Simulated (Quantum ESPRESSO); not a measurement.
The system is AlN, space group P6_3mc.

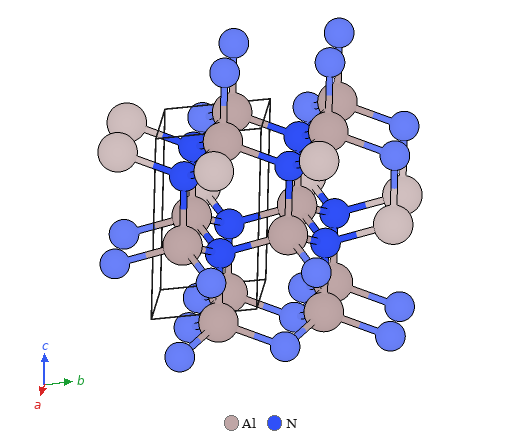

The structure (aluminium light grey, nitrogen blue). 2×2×1 cells are drawn. Some periodic images of atoms are drawn too.

The structure is hexagonal, space group P6_3mc (No. 186). The conventional cell has a = 3.082 Å, b = 3.082 Å, c = 4.933 Å, α = 90.00°, β = 90.00°, γ = 120.00°. Nearest to Al lie 4 N at 1.87 to 1.88 Å. Nearest to N lie 4 Al at 1.87 to 1.88 Å. Farther neighbours and most contacts between anions are not listed.

```cif
data_structure
_symmetry_space_group_name_H-M 'P 1'
_symmetry_Int_Tables_number 1
_cell_length_a 3.0820
_cell_length_b 3.0820
_cell_length_c 4.9333
_cell_angle_alpha 90.000
_cell_angle_beta 90.000
_cell_angle_gamma 120.000
_cell_volume 40.58
loop_
_atom_site_label
_atom_site_type_symbol
_atom_site_fract_x
_atom_site_fract_y
_atom_site_fract_z
_atom_site_occupancy
Al1 Al 0.33333 0.66667 0.99902 1
Al2 Al 0.66667 0.33333 0.49902 1
N3 N 0.33333 0.66667 0.38098 1
N4 N 0.66667 0.33333 0.88098 1
```

Method: DFT LDA, scalar-relativistic, plane waves, PseudoDojo norm-conserving pseudopotentials (Quantum ESPRESSO 7.5). Run with cutoff 92 Ry, 9×9×4 k-mesh, fixed occupations, response threshold 1.00e-18, field response on, q point (0, 0, 0).

The database entry behind the starting cell differs from later determinations by our own check (inner coordinate u about 0.002 short), so it need not match the best structure at ambient conditions.

Q: Give the Born charge (rows field, columns displacement), before the sum rule at this level of theory.

Neutrality makes the Born charges add up to zero. The most electronegative element, N, alone carries negative charge. Symmetry leaves 2 kinds of site among the 4 atoms, and equivalent atoms share their principal values. Mean Born charge (rows field, columns displacement), before the sum rule: Al1 2.56, N3 -2.56 e.

Born charge (rows field, columns displacement), before the sum rule (e), principal values of the symmetric part by kind of site:

| atom | atoms with these values | low | middle | high | mean |
| --- | --- | --- | --- | --- | --- |
| Al1 | 2 | 2.51 | 2.51 | 2.67 | 2.56 |
| N3 | 2 | -2.67 | -2.51 | -2.51 | -2.56 |

In full for N3:

```
-2.51  0.00  0.00
 0.00 -2.51  0.00
 0.00  0.00 -2.67
```

Wall times in the study that this comes from, which may hold more runs than are used here (LDA, AlN, 4 atoms, k-mesh 9×9×4, cutoff 92 Ry), all on 4 MPI ranks of Arm Neoverse V2, shared host:

| program | run | wall time |
| --- | --- | --- |
| Quantum ESPRESSO's pw.x | SCF | 9.5 s |
| Quantum ESPRESSO's ph.x | phonons by linear response | 2.6 min |

Each time is that of one step. Some steps read the files of earlier runs, which need not all be listed here.

[Host names and launcher messages were left out of these logs when they were recorded.]

[Logs are printed without paths, hosts, clocks, repeated set-up lines and the standing remarks that a program may print on its own settings, such as how far it seeks lower states.]

[Hosts, paths, dates, database ids (printed as entryN), source tags and the programs' standing remarks are cut or masked in the printed files.]
